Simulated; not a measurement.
**Geometry relaxation of H$_{2}$**

The run: geometry relaxation of H$_{2}$. Method and program: RKS PBE0-D4/def2-TZVP.

Figures and captions count atoms from 1; the log counts them from 0 in places.

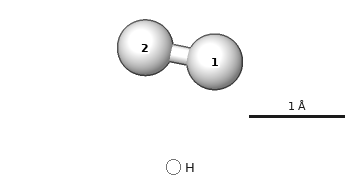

Fig. 1: The starting structure (ball-and-stick view, seen at an oblique angle; atoms are numbered from 1 in the order of the input). Bond lengths as drawn: H–H 0.75 Å.

### Input file
```yaml
crystal:
  periodic: [false, false, false]
  atoms:
    - {symbol: H, position_ang: [1.583199, 2.760297, -0.323266]}
    - {symbol: H, position_ang: [1.020433, 2.283620, -0.198845]}
basis:
  gaussian: {orbitals: def2-TZVP}
hamiltonian: {xc: pbe0, dispersion: d4}
relax: {f_tol: 0.005, max_steps: 200}
```

Launched with:
```bash
dft run in.yaml --threads 8 --pin off --events-out ev --progress --plain --max-ram 19148MiB
```

### What the program printed
```
Functional definition: PBE0
  name "PBE0"
  cite "Adamo & Barone, J. Chem. Phys. 110, 6158 (1999) doi:10.1063/1.478522"
  cite "Perdew, Burke & Ernzerhof, Phys. Rev. Lett. 77, 3865 (1996) doi:10.1103/PhysRevLett.77.3865"
  parent pbe
  parameter a = 0.25
  parameter kappa = 0.804
  parameter beta = 0.06672455060314922
  exchange = (1 - a)*pbe_x(kappa = kappa, mu = beta*pi^2/3) + a*exact_x
  correlation = pbe_c(beta = beta)
88 factors; their error is unknown
mean field evaluation 1: about -31.7047 eV, gradient 5.0e0 eV
mean field evaluation 2: about -31.7888 eV, gradient 7.3e-1 eV
mean field evaluation 4: about -31.7886 eV, gradient 6.0e-2 eV
mean field evaluation 8: about -31.7886 eV, gradient 1.7e-5 eV
mean field -31.78859265 eV, -1.1682092329 hartree, gradient 1.7e-5 eV, S^2 0.000000; 0 other end points of the search recorded, 0 dependent functions left out
the calculation of the forces begins
reference -31.78860853 eV, -1.1682098163 hartree; 1, 1 occupied and 11, 11 virtual orbitals, 88 factors
relax step   1: F+E_penalty+E_count = -31.79019982 eV  Δ(F+E_penalty+E_count) = +0.000e0 eV  max|allowed force component| = 4.913e-2 eV/Å  Δτ_max = 0.0000 Å  (15 SCF iters, accepted)
these checks for a lower state are left out or cut short: starts, cluster_reference, orbital_swaps, neighbouring_geometries, increment
88 factors; their error is unknown
mean field evaluation 16: about -31.7887 eV, gradient 7.5e-6 eV
mean field -31.78865271 eV, -1.1682114401 hartree, gradient 7.5e-6 eV, S^2 0.000000; 0 other end points of the search recorded, 0 dependent functions left out
the calculation of the forces begins
reference -31.78866858 eV, -1.1682120231 hartree; 1, 1 occupied and 11, 11 virtual orbitals, 88 factors
relax step   2: F+E_penalty+E_count = -31.79025927 eV  Δ(F+E_penalty+E_count) = -5.945e-5 eV  max|allowed force component| = 1.121e-3 eV/Å  Δτ_max = 0.0009 Å  (14 SCF iters, accepted)
88 factors; their error is unknown
mean field -31.78865271 eV, -1.1682114401 hartree, gradient 7.6e-6 eV, S^2 0.000000; 1 other end points of the search recorded, 0 dependent functions left out
the calculation of the forces begins
reference -31.78866858 eV, -1.1682120231 hartree; 1, 1 occupied and 11, 11 virtual orbitals, 88 factors
Total energy: -31.79027513 eV, -1.1682710628 hartree
Atom 0 at     1.582530     2.759731    -0.323118 Å, force    -0.001121    -0.000950     0.000248 eV/Å
Atom 1 at     1.021102     2.284186    -0.198993 Å, force     0.001121     0.000950    -0.000248 eV/Å
Dipole moment:    -0.000000    -0.000000     0.000000 e Å
```

### Trajectory as extended XYZ (Å, eV, eV/Å), 2 frames, from step=1 to step=2
```
2
Properties=species:S:1:pos:R:3:forces:R:3 step=1 energy=-31.79020
H     1.5832    2.7603   -0.3233   -0.0491  -0.0416   0.0109
H     1.0204    2.2836   -0.1988    0.0491   0.0416  -0.0109
2
Properties=species:S:1:pos:R:3:forces:R:3 step=2 energy=-31.79026
H     1.5825    2.7597   -0.3231   -0.0011  -0.0009   0.0002
H     1.0211    2.2842   -0.1990    0.0011   0.0009  -0.0002
```

### Key numbers

| quantity | value |
| --- | --- |
| outcome | converged |
| total energy | −31.7903 eV |
| mean-field energy | −31.7887 eV |
| dispersion energy | −0.0016 eV |
| SCF solution under orbital rotations | stable |
| largest force (length of the vector) at the end | 0.001 eV/Å |
| dipole moment | 0.00 D |
| hardware | 8 threads of Intel Xeon, 31 GiB of memory available, shared host |
| peak memory | 0.62 GiB |

The PBE0-D4/def2-TZVP relaxation behind this (2 atoms in its input) took 0.1 s of wall time on 8 threads of Intel Xeon 6975P-C. The machine was shared, and the program was a development build.
